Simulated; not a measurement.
# AlCo (Pm-3m): phonon-mediated transition temperature

Aim: the phonon-mediated transition temperature of AlCo (Pm-3m) at ambient pressure, over a range of μ*. The cell shown first is a relaxed one, from steps not shown here.

Main program and level: unnamed code; DFT PBE, scalar-relativistic, plane waves, PAW; PAW set soft_1.

## Step 1: The cell after earlier relaxation steps

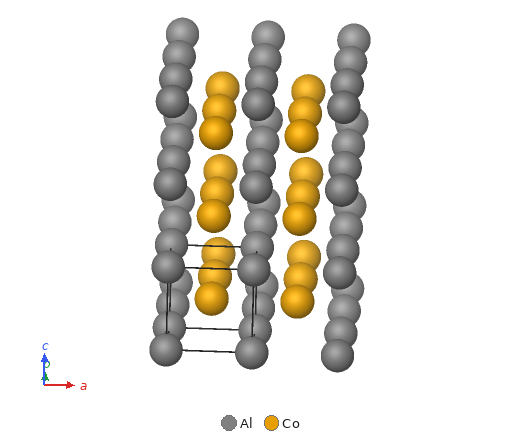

Start, viewed slightly off an axis; aluminium grey, cobalt orange. 2×3×3 cells are drawn. Some periodic images of atoms are drawn too.

As a file:

```cif
data_structure
_symmetry_space_group_name_H-M 'Pm-3m'
_symmetry_Int_Tables_number 221
_cell_length_a 2.8515
_cell_length_b 2.8515
_cell_length_c 2.8515
_cell_angle_alpha 90.000
_cell_angle_beta 90.000
_cell_angle_gamma 90.000
_cell_volume 23.18
loop_
_atom_site_label
_atom_site_type_symbol
_atom_site_symmetry_multiplicity
_atom_site_Wyckoff_symbol
_atom_site_fract_x
_atom_site_fract_y
_atom_site_fract_z
_atom_site_occupancy
Al1 Al 1 a 0.00000 0.00000 0.00000 1
Co1 Co 1 b 0.50000 0.50000 0.50000 1
```

## Step 2: Electron–phonon run: q 3×3×3, k 9×9×9, scattering 16×16×16

The run that gives the couplings also evaluates McMillan's and Allen and Dynes's formulas and, where asked, the Eliashberg equations, over a range of μ*.

Contents of input.yaml:

```yaml
crystal:
  lattice:
    - [2.8514544588, 0.0, 0.0]
    - [0.0, 2.8514544588, 0.0]
    - [0.0, 0.0, 2.8514544588]
  atoms:
    - { symbol: Al, position: [0.0, 0.0, 0.0] }
    - { symbol: Co, position: [0.5, 0.5, 0.5] }
kpoints:
  mp_grid: { grid: [9, 9, 9] }
hamiltonian:
  xc: pbe
  pseudopotentials: { kind: paw, paw: { folder: soft_1 } }
scf:
  occupations: { method: methfessel_paxton, width: 0.2 }
output:
  eigenvalues: true
phonons:
  method: dfpt
  qmesh: [3, 3, 3]
  temperatures: { t_max: 1000, t_step: 50 }
  qpath:
    path:
      - [[0.0, 0.0, 0.0], [0.0, 0.5, 0.0], [0.5, 0.5, 0.0], [0.0, 0.0, 0.0], [0.5, 0.5, 0.5], [0.0, 0.5, 0.0]]
      - [[0.5, 0.5, 0.5], [0.5, 0.5, 0.0]]
    npoints: 6
  electrical_resistivity:
    mesh: [16, 16, 16]
    temperatures: [20.0, 50.0, 80.0, 100.0, 150.0, 200.0, 273.0, 300.0, 400.0, 500.0, 600.0, 800.0]
  superconductivity: { mesh: [16, 16, 16] }
```

Launch:

```console
> dft run input.yaml --threads 16 --pin off --max-ram 92160MiB --backend cuda --events-out ev --progress --plain --runs-dir out --max-vram 78GiB
```

Numbers of over 12 decimals in the logs are rounded to 6 here.

Log:

```text
Engine: dft, aarch64-unknown-linux-gnu
Pseudopotentials: kind: paw
Pseudopotential: Al, paw, valence charge 3, recommended cutoff 420 eV (normal), soft_1/Al.paw
Pseudopotential: Co, paw, valence charge 17, recommended cutoff 420 eV (normal), soft_1/Co.paw
Functional definition: PBE
  parameter kappa = 0.804
  parameter beta = 0.066725
  exchange = pbe_x(kappa = kappa, mu = beta*pi^2/3)
  correlation = pbe_c(beta = beta)
[...]
Crystal: 2 atoms, lattice volume = 23.185 Å³
Basis set: ecut = 420 eV, 461 PW (Γ), exchange–correlation on 40×40×40 points (8 copies of the dense FFT grid, shifted against one another)
Bands: 14, of which v1, the nominal top of the filled ones, is band 10 counted from 1 (9 counted from 0)
Symmetry: 48 space group operations
k-points: 35 of 729
Non-local potential: Al, projectors of the file, l = 0: 2, l = 1: 2, l = 2: 1
Non-local potential: Co, projectors of the file, l = 0: 3, l = 1: 2, l = 2: 3, l = 3: 1
PAW form: soft (Blöchl's): semilocal exchange-correlation on the pseudo side does not see the compensation charge
PAW one-centre angular grid: Al, 110 points (default); XC on 64 Gauss nodes
PAW one-centre angular grid: Co, 590 points (default); XC on 64 Gauss nodes
Initial density: superposition of atomic densities (chi_scale 0.1, normalization cell, long waves kept (reshape's long-wave potential 0.00 eV rms))
Initial wavefunctions: pseudopotential atomic-orbital guess
[...]
Functional: x = pbe(κ = 0.804, μ = 0.219515), c = pbe(β = 0.066725)
SCF iter   1: F=—  HF=-5665.085078 eV  |F-HF|=—  |Δ(HF+E_count)|=         —  Δρ=8.86e-2  dr2=1.49e0  ethr=3.10e-3  ⟨swp⟩=4.1  Hψ=2243  notcnv=0
preconditioner: auto → none  [insulator: Δε(μ)=0.173 eV  Ē_g=8.522 eV  σ=0.200 eV  W_gap=0.66  n_scr=6 (ndim 8)  ℏωp=26.7 eV  f_vac=0.000  D(μ)=0.59/eV (n_scr^D=0)  ε∞_Penn≈10.8]
SCF iter   2: F=—  HF=-5664.903497 eV  |F-HF|=—  |Δ(HF+E_count)|=   1.82e-1  S|Δr|=    0.00e0  Δρ=4.20e-2  dr2=3.25e-1  ethr=3.10e-3  ⟨swp⟩=2.0  Hψ=900  notcnv=0
[...]
SCF iter   8: F=-5664.846687 eV  HF=-5664.846687 eV  |F-HF|=5.46e-12  |Δ(HF+E_count)|=  5.91e-11  S|Δr|=    0.00e0  Δρ=1.53e-7  dr2=3.44e-12  ethr=1.00e-12  ⟨swp⟩=4.0  Hψ=2269  notcnv=0
SCF 1 converged in 8 iterations: F = -5664.846687 eV  dr2 = 3.44e-12
  greatest PAW one-centre occupation: 1.000 electrons in one spin orbital (limit 2), on the Co atom at site 1 (counted from 0), in its partial waves of l = 1
[...]
iter 1 solved again at ethr=8.65e-9 eV; its pass at ethr=3.10e-3 eV (dr2=1.73e-6 eV) is discarded
SCF iter   1: F=—  HF=-5664.846687 eV  |F-HF|=—  |Δ(HF+E_count)|=         —  Δρ=1.68e-7  dr2=5.37e-12  ethr=8.65e-9  ⟨swp⟩=3.0  Hψ=3718  notcnv=0
eigensolver tolerance schedule: the retry pair's looser diagonalisation over-reported the residual by 321809.00 of it (diagonalisation noise at 8.76 of the residual, at the tolerance the schedule requests for it); recorded, not acted on — ethr = c·dr2/N_el stays at c = 1.0e-1
preconditioner: auto → none  [insulator: Δε(μ)=0.160 eV  Ē_g=8.260 eV  σ=0.200 eV  W_gap=0.62  n_scr=6 (ndim 8)  ℏωp=26.7 eV  f_vac=0.000  D(μ)=0.69/eV (n_scr^D=6)  ε∞_Penn≈11.5]
SCF iter   2: F=—  HF=-5664.846687 eV  |F-HF|=—  |Δ(HF+E_count)|=  7.23e-10  S|Δr|=    0.00e0  Δρ=2.46e-7  dr2=1.02e-11  ethr=1.00e-12  ⟨swp⟩=5.1  Hψ=2206  notcnv=0
SCF iter   3: F=-5664.846687 eV  HF=-5664.846687 eV  |F-HF|=3.64e-12  |Δ(HF+E_count)|=    0.00e0  S|Δr|=    0.00e0  Δρ=1.53e-7  dr2=4.21e-12  ethr=1.00e-12  ⟨swp⟩=1.0  Hψ=1121  notcnv=0
SCF 2 converged in 3 iterations: F = -5664.846687 eV  dr2 = 4.21e-12
phonons: the bands overlap, so this run is a metal and interpolates without the dipole-dipole term. If the crystal is really an insulator or semiconductor, its LO-TO splitting is missing
[...]
NSCF: frozen V_eff on 35 k-points, pencils in batches of 32, up to order 56
[...]
NSCF: frozen V_eff on 35 k-points
[...]
SCF 3 converged in 8 iterations: F = -5664.846687 eV  dr2 = 3.51e-12
[...]
SCF converged after 8 iterations
[...]
Hall coefficient in a weak field at 50 K (a third of the trace): 4.630e-10 m³/C (as a tensor it moves by 29.3 % between the two finest meshes); by each state's relaxation time: 3.333e-10 m³/C; by a constant relaxation time: 1.138e-10 m³/C
  mean free path at 80 K (of a tensor a third of its trace): 1092 nm by what each carries, 596 by the Fermi surface alone
  Hall coefficient in a weak field at 80 K (a third of the trace): 3.176e-10 m³/C (as a tensor it moves by 28.0 % between the two finest meshes); by each state's relaxation time: 2.595e-10 m³/C; by a constant relaxation time: 1.152e-10 m³/C
  mean free path at 100 K (of a tensor a third of its trace): 534 nm by what each carries, 301 by the Fermi surface alone
  Hall coefficient in a weak field at 100 K (a third of the trace): 2.595e-10 m³/C (as a tensor it moves by 28.3 % between the two finest meshes); by each state's relaxation time: 2.349e-10 m³/C; by a constant relaxation time: 1.153e-10 m³/C
  mean free path at 150 K (of a tensor a third of its trace): 183 nm by what each carries, 113 by the Fermi surface alone
  Hall coefficient in a weak field at 150 K (a third of the trace): 1.876e-10 m³/C (as a tensor it moves by 24.9 % between the two finest meshes); by each state's relaxation time: 2.065e-10 m³/C; by a constant relaxation time: 1.152e-10 m³/C
  mean free path at 200 K (of a tensor a third of its trace): 103 nm by what each carries, 66.5 by the Fermi surface alone
  Hall coefficient in a weak field at 200 K (a third of the trace): 1.605e-10 m³/C (as a tensor it moves by 19.5 % between the two finest meshes); by each state's relaxation time: 1.933e-10 m³/C; by a constant relaxation time: 1.153e-10 m³/C
  mean free path at 273 K (of a tensor a third of its trace): 62.9 nm by what each carries, 41.9 by the Fermi surface alone
  Hall coefficient in a weak field at 273 K (a third of the trace): 1.445e-10 m³/C (as a tensor it moves by 14.4 % between the two finest meshes); by each state's relaxation time: 1.836e-10 m³/C; by a constant relaxation time: 1.162e-10 m³/C
  mean free path at 300 K (of a tensor a third of its trace): 55.3 nm by what each carries, 37.0 by the Fermi surface alone
  Hall coefficient in a weak field at 300 K (a third of the trace): 1.411e-10 m³/C (as a tensor it moves by 13.4 % between the two finest meshes); by each state's relaxation time: 1.815e-10 m³/C; by a constant relaxation time: 1.168e-10 m³/C
  mean free path at 400 K (of a tensor a third of its trace): 39.3 nm by what each carries, 26.1 by the Fermi surface alone
  Hall coefficient in a weak field at 400 K (a third of the trace): 1.328e-10 m³/C (as a tensor it moves by 12.2 % between the two finest meshes); by each state's relaxation time: 1.769e-10 m³/C; by a constant relaxation time: 1.196e-10 m³/C
  mean free path at 500 K (of a tensor a third of its trace): 31.4 nm by what each carries, 20.4 by the Fermi surface alone
  Hall coefficient in a weak field at 500 K (a third of the trace): 1.295e-10 m³/C (as a tensor it moves by 11.7 % between the two finest meshes); by each state's relaxation time: 1.769e-10 m³/C; by a constant relaxation time: 1.235e-10 m³/C
  mean free path at 600 K (of a tensor a third of its trace): 26.5 nm by what each carries, 16.9 by the Fermi surface alone
  Hall coefficient in a weak field at 600 K (a third of the trace): 1.316e-10 m³/C (as a tensor it moves by 8.0 % between the two finest meshes); by each state's relaxation time: 1.812e-10 m³/C; by a constant relaxation time: 1.284e-10 m³/C
  mean free path at 800 K (of a tensor a third of its trace): 20.7 nm by what each carries, 12.9 by the Fermi surface alone
  Hall coefficient in a weak field at 800 K (a third of the trace): 1.554e-10 m³/C (as a tensor it moves by 10.9 % between the two finest meshes); by each state's relaxation time: 2.042e-10 m³/C; by a constant relaxation time: 1.402e-10 m³/C
  the resistivity times a path that all electrons share, by the Fermi surface of the deck's mesh alone (a third of the trace): 1.877e-15 Ω·m²
  not converged in the mesh (λ; λ_tr; the resistivity at 20 K by 3.72 %; the resistivity at 50 K by 38.39 %; the resistivity at 80 K by 50.54 %; the resistivity at 100 K by 53.71 %; the resistivity at 150 K by 56.47 %; the resistivity at 200 K by 57.72 %; the resistivity at 273 K by 59.26 %; the resistivity at 300 K by 59.80 %; the resistivity at 400 K by 61.49 %; the resistivity at 500 K by 62.89 %; the resistivity  [...]
  vibrations of 27 cells: unjudged by the run; compare a larger repeat
  the changes of the potential over all sites missed a rigid shift's by 0.00 % (the site terms' by 0.00 %)
  at the force constants' own smearing the fine mesh and the k-points of their solves give squared frequencies that differ by 2.0 % of the larger at the most, at (0, 0, 0.3333)
--- Superconductivity: potentials and phonons of a 3×3×3 supercell ---
           mesh         λ    ħω_log (meV)  μ* declared at (meV)
       16×16×16    0.0658          25.452               29.941
          8×8×8    0.0697          26.899               30.360
          4×4×4    0.0735          29.792               33.007
  λ by the species' shares of the modes' patterns: Al 0.0201, Co 0.0458
  with the Fermi level up to 49.9 meV (the hardest mode) off, states and modes as they are: density of states 0.3037 to 0.4218 /eV of one spin and cell, λ 0.0535 to 0.0863
  transition temperature on the deck's mesh (K), isotropic and anisotropic, restricted to the Fermi surface (FSR) and over the full bandwidth (FBW), and the last with the density of states resolved in a narrower window:
        μ*   McMillan   Allen–Dynes      iso. FSR      iso. FBW    aniso. FSR    aniso. FBW  narrow window
      0.08          -             -    none_found    none_found    none_found    none_found     none_found
      0.10          -             -    none_found    none_found    none_found    none_found     none_found
      0.12          -             -    none_found    none_found    none_found    none_found     none_found
      0.13          -             -    none_found    none_found    none_found    none_found     none_found
      0.14          -             -    none_found    none_found    none_found    none_found     none_found
      0.16          -             -    none_found    none_found    none_found    none_found     none_found
      0.20          -             -    none_found    none_found    none_found    none_found     none_found
  none_found: no transition down to 0.1 K
  isotope coefficients −∂ln Tc/∂ln M under μ* = 0.13, the force constants as they are, of the isotropic transitions restricted to the Fermi surface and over the full bandwidth: Al - and -, Co - and -
  not converged in the mesh (λ): between neighbouring meshes, the two finest first, λ moves by 5.86 % and 5.39 % and the anisotropic transition temperature over the full bandwidth at μ* = 0.13 by nothing (neither mesh has one) and nothing (neither mesh has one); converged means that the two finest part by at most 2.00 % and 5.00 %
  vibrations of 27 cells: unjudged by the run; compare a larger repeat
  the changes of the potential over all sites missed a rigid shift's by 0.00 % (the site terms' by 0.00 %)
  at the force constants' own smearing the fine mesh and the k-points of their solves give squared frequencies that differ by 2.0 % of the larger at the most, at (0, 0, 0.3333)
```

Elapsed: 13 s, on 1 × NVIDIA GB200 with 16 threads of Arm Neoverse V2, shared host; peak memory 2 GiB; 86 s of CPU time.

In the SCF lines HF is the Harris–Foulkes energy and dr2 the Hartree energy of the density residual, in eV; the loop may stop once dr2 is under the threshold and the program's other checks hold. Hψ counts applications of the Hamiltonian.

This run has no spin polarisation, although Co can carry a moment.

Numbers from this step:

```
volume per atom                                                                : 11.59 Å³/atom
metallic on mesh                                                               : yes
gap on the k-mesh                                                              : 0 eV
zero point energy                                                              : 0.09967 eV/cell
share of imaginary modes in the plain interpolation between solved wavevectors : 0
highest frequency, solved or plainly interpolated                              : 410.3 cm⁻¹
Debye temperature (second moment)                                              : 519 K
resistivity at 300 K                                                           : 5.077 μΩ cm
coupling constant λ                                                            : 0.06584
density of states at the Fermi level                                           : 0.345 states/eV a spin and cell
log mean phonon energy ħω_log                                                  : 25.45 meV
transport coupling constant λ_tr                                               : 0.06517, 0.06517, 0.06517 (xx, yy, zz)
Drude plasma energy                                                            : 3.632, 3.632, 3.632 eV (xx, yy, zz)
resistivity times mean free path                                               : 18.77, 18.77, 18.77 × 10⁻¹⁶ Ω m² (xx, yy, zz)
second-moment phonon energy ħω₂                                                : 29.94 meV
coupling λ by branch                                                           : 0.0124, 0.0128, 0.025, 0.0017, 0.00254, 0.0114 (branches by rank of frequency)
```

Transition temperatures:

| μ* |
| --- |
| 0.08 |
| 0.1 |
| 0.12 |
| 0.13 |
| 0.14 |
| 0.16 |
| 0.2 |

## Step 3: Resistivity: q 4×4×4, k 12×12×12, scattering 20×20×20

The next rung changes the q mesh, which sets the reach of the force constants and couplings; the k mesh of the density and its response; the scattering mesh, which samples the Fermi surface.

input.yaml, the sections that differ from step 2:

```yaml
kpoints:
  mp_grid: { grid: [12, 12, 12] }
phonons:
  method: dfpt
  qmesh: [4, 4, 4]
  temperatures: { t_max: 1000, t_step: 50 }
  qpath:
    path:
      - [[0.0, 0.0, 0.0], [0.0, 0.5, 0.0], [0.5, 0.5, 0.0], [0.0, 0.0, 0.0], [0.5, 0.5, 0.5], [0.0, 0.5, 0.0]]
      - [[0.5, 0.5, 0.5], [0.5, 0.5, 0.0]]
    npoints: 6
  electrical_resistivity:
    mesh: [20, 20, 20]
    temperatures: [20.0, 50.0, 80.0, 100.0, 150.0, 200.0, 273.0, 300.0, 400.0, 500.0, 600.0, 800.0]
  superconductivity: { mesh: [20, 20, 20] }
# crystal, hamiltonian, scf, output: as in step 2
```

Log:

```text
[...]
Crystal: 2 atoms, lattice volume = 23.185 Å³
Basis set: ecut = 420 eV, 461 PW (Γ), exchange–correlation on 40×40×40 points (8 copies of the dense FFT grid, shifted against one another)
Bands: 14, of which v1, the nominal top of the filled ones, is band 10 counted from 1 (9 counted from 0)
Symmetry: 48 space group operations
k-points: 84 of 1728
[...]
SCF iter   1: F=—  HF=-5665.082595 eV  |F-HF|=—  |Δ(HF+E_count)|=         —  Δρ=8.95e-2  dr2=1.52e0  ethr=3.10e-3  ⟨swp⟩=4.0  Hψ=5388  notcnv=0
[...]
SCF iter   2: F=—  HF=-5665.072977 eV  |F-HF|=—  |Δ(HF+E_count)|=   9.62e-3  S|Δr|=    0.00e0  Δρ=8.51e-2  dr2=1.45e0  ethr=3.10e-3  ⟨swp⟩=1.5  Hψ=1898  notcnv=0
[...]
SCF iter   9: F=-5664.843709 eV  HF=-5664.843709 eV  |F-HF|=1.82e-12  |Δ(HF+E_count)|=  1.86e-10  S|Δr|=    0.00e0  Δρ=6.08e-8  dr2=3.20e-13  ethr=1.00e-12  ⟨swp⟩=3.8  Hψ=5363  notcnv=0
SCF 1 converged in 9 iterations: F = -5664.843709 eV  dr2 = 3.20e-13
[...]
SCF iter   2: F=-5664.843709 eV  HF=-5664.843709 eV  |F-HF|=7.28e-12  |Δ(HF+E_count)|=  7.88e-10  S|Δr|=    0.00e0  Δρ=2.22e-7  dr2=7.08e-12  ethr=1.00e-12  ⟨swp⟩=2.9  Hψ=5711  notcnv=0
SCF 2 converged in 2 iterations: F = -5664.843709 eV  dr2 = 7.08e-12
[...]
NSCF: frozen V_eff on 84 k-points, pencils in batches of 32, up to order 56
[...]
NSCF: frozen V_eff on 84 k-points
[...]
SCF 3 converged in 9 iterations: F = -5664.843709 eV  dr2 = 3.23e-13
[...]
SCF converged after 9 iterations
[...]
vibrations of 64 cells: unjudged by the run; compare a larger repeat
[...]
--- Superconductivity: potentials and phonons of a 4×4×4 supercell ---
           mesh         λ    ħω_log (meV)  μ* declared at (meV)
       20×20×20    0.0651          24.835               29.647
       10×10×10    0.0687          26.301               30.265
          5×5×5    0.0634          28.220               31.170
  λ by the species' shares of the modes' patterns: Al 0.0197, Co 0.0454
[...]
0.08          -             -    none_found    none_found    none_found    none_found     none_found
      0.10          -             -    none_found    none_found    none_found    none_found     none_found
      0.12          -             -    none_found    none_found    none_found    none_found     none_found
      0.13          -             -    none_found    none_found    none_found    none_found     none_found
      0.14          -             -    none_found    none_found    none_found    none_found     none_found
      0.16          -             -    none_found    none_found    none_found    none_found     none_found
      0.20          -             -    none_found    none_found    none_found    none_found     none_found
  none_found: no transition down to 0.1 K
[...]
vibrations of 64 cells: unjudged by the run; compare a larger repeat
[...]
```

Elapsed: 24 s, on 1 × NVIDIA GB200 with 16 threads; peak memory 3.1 GiB; 2.8 min of CPU time.

Numbers from this step:

| Item | Value |
| --- | --- |
| zero point energy | 0.09957 eV/cell |
| highest frequency, solved or plainly interpolated | 399.2 cm⁻¹ |
| resistivity at 300 K | 4.634 μΩ cm |
| coupling constant λ | 0.06513 |
| density of states at the Fermi level | 0.3424 states/eV a spin and cell |
| log mean phonon energy ħω_log | 24.83 meV |
| transport coupling constant λ_tr | 0.06253, 0.06253, 0.06253 (xx, yy, zz) |
| Drude plasma energy | 3.733, 3.733, 3.733 eV (xx, yy, zz) |
| resistivity times mean free path | 18.28, 18.28, 18.28 × 10⁻¹⁶ Ω m² (xx, yy, zz) |
| second-moment phonon energy ħω₂ | 29.65 meV |
| coupling λ by branch | 0.0132, 0.0124, 0.0243, 0.00168, 0.00261, 0.0109 (branches by rank of frequency) |

Transition temperatures:

| μ* |
| --- |
| 0.08 |
| 0.1 |
| 0.12 |
| 0.13 |
| 0.14 |
| 0.16 |
| 0.2 |

[end of part 1 of 2]

[Logs are printed without paths, hosts, clocks, repeated set-up lines and the standing remarks that a program may print on its own settings, such as how far it seeks lower states.]

[Hosts, paths, dates, database ids (printed as entryN), source tags and the programs' standing remarks are cut or masked in the printed files.]
